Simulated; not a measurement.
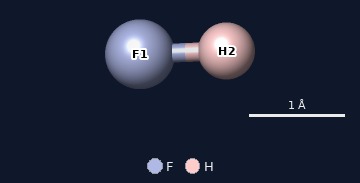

The structure as given in the input (ball-and-stick view, seen at a tilt; atoms are numbered from 1 in the order of the input). Bond lengths as drawn: F–H 0.92 Å.

# HF: single-point calculation

The run: single-point calculation of HF. Method and program: RKS B97M-V/def2-TZVPP.

The geometry comes from this level: PBE0-D4/def2-TZVP.

**The program's output**
```
Functional definition: B97M-V
  name "B97M-V"
  cite "Mardirossian & Head-Gordon, J. Chem. Phys. 142, 074111 (2015) doi:10.1063/1.4907719"
  cite "Becke, J. Chem. Phys. 107, 8554 (1997) doi:10.1063/1.475007"
  cite "Vydrov & Van Voorhis, J. Chem. Phys. 133, 244103 (2010) doi:10.1063/1.3521275"
  # Of w^i u^j: cxij and so on, Table III.
  parameter cx00 = 1.000
  parameter cx01 = 1.308
  parameter cx02 = 1.901
  parameter cx10 = 0.416
  parameter cx11 = 3.070
  parameter css00 = 1.000
  parameter css02 = -1.855
  parameter css10 = -5.668
  parameter css32 = -20.497
  parameter css42 = -20.364
  parameter cos00 = 1.000
  parameter cos01 = 1.573
  parameter cos03 = -6.298
  parameter cos10 = 2.535
  parameter cos32 = -6.427
  parameter b = 6.0
  parameter c = 0.01
  gx(w, u) = cx00 + cx01*u + cx02*u^2 + (cx10 + cx11*u)*w
  gss(w, u) = css00 + css02*u^2 + css10*w + (css32*w^3 + css42*w^4)*u^2
  gos(w, u) = cos00 + cos01*u + cos03*u^3 + cos10*w + cos32*w^3*u^2
  exchange = spin_sum(e_x_unif_s*gx(b97_w, b97_u_x))
  correlation = spin_sum(e_c_pw_mod_same_spin*gss(b97_w, b97_u_same))
      + integral(e_c_pw_mod_opposite_spin*gos(b97_w_opposite, b97_u_opposite)) + vv10(b, c)
215 factors; their error is unknown
mean field evaluation 1: about -2731.8925 eV, gradient 3.3e1 eV
mean field evaluation 2: about -2729.6841 eV, gradient 5.2e1 eV
mean field evaluation 4: about -2733.3889 eV, gradient 2.6e-1 eV
mean field evaluation 8: about -2733.3884 eV, gradient 8.8e-4 eV
mean field -2733.38837936 eV, -100.4501701842 hartree, gradient 2.3e-5 eV, S^2 0.000000; 0 other end points of the search recorded, 0 dependent functions left out
reference -2733.38839707 eV, -100.4501708351 hartree; 5, 5 occupied and 40, 40 virtual orbitals, 215 factors
Total energy: -2733.38839707 eV, -100.4501708351 hartree
```

This output came from the following input.

**The input**
```yaml
crystal:
  periodic: [false, false, false]
  atoms:
    - {symbol: F, position_ang: [2.143663, 0.883171, -0.693002]}
    - {symbol: H, position_ang: [1.823861, 0.104678, -1.064650]}
basis:
  gaussian: {orbitals: def2-TZVPP}
hamiltonian: {xc: {name: B97M-V}}
```

Run as:
```bash
dft run in.yaml --threads 4 --pin off --events-out ev --progress --plain --max-ram 9574MiB
```

**Summary**

| quantity | value |
| --- | --- |
| outcome | converged |
| total energy | −2733.3884 eV |
| SCF solution under orbital rotations | stable |
| hardware | 4 threads of Arm Neoverse V1, 23 GiB of memory available, shared host |
| peak memory | 0.45 GiB |
